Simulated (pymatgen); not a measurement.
# Which cubic lattice, and how large?

A cubic substance gives the powder pattern below with neutrons of 1.494 Å. The first six lines stand at 2θ = 17.43°, 20.16°, 33.74°, 35.29°, 40.98° and 44.84°. What is the lattice, and how long is the edge of its cell?

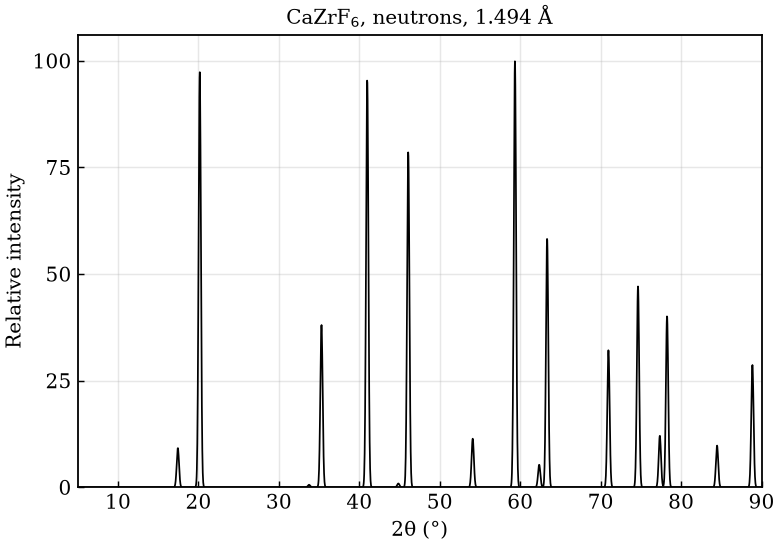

**Answer.**

For a cubic cell sin² θ = λ²(h² + k² + l²)/(4a²), so the values of sin² θ stand to each other as sums of three squares. Divided by the first they become whole only when multiplied by 3:

```
2θ (°)   sin² θ  ratio to the first  × 3  hkl  a (Å)
 17.43  0.02296               1.000    3  111  8.539
 20.16  0.03063               1.334    4  200  8.536
 33.74  0.08422               3.668   11  311  8.537
 35.29  0.09188               4.002   12  222  8.537
 40.98  0.12253               5.337   16  400  8.536
 44.84  0.14546               6.336   19  331  8.537
```

The sums 3, 4, 11, 12, 16, 19 belong to indices that are all even or all odd ((111), (200), (311), (222), (400), (331)), which marks a face-centred lattice. Each line then gives a = λ√(h² + k² + l²)/(2 sin θ); the mean is 8.537 Å. The pattern is a simulation for CaZrF₆, whose cell in it measures 8.537 Å. Lines under 0.5 % of the strongest are left out.

Cost of the run (pymatgen, neutron powder pattern, CaZrF6): 2.2 s of wall time on 1 thread of Arm Neoverse N1, shared host.
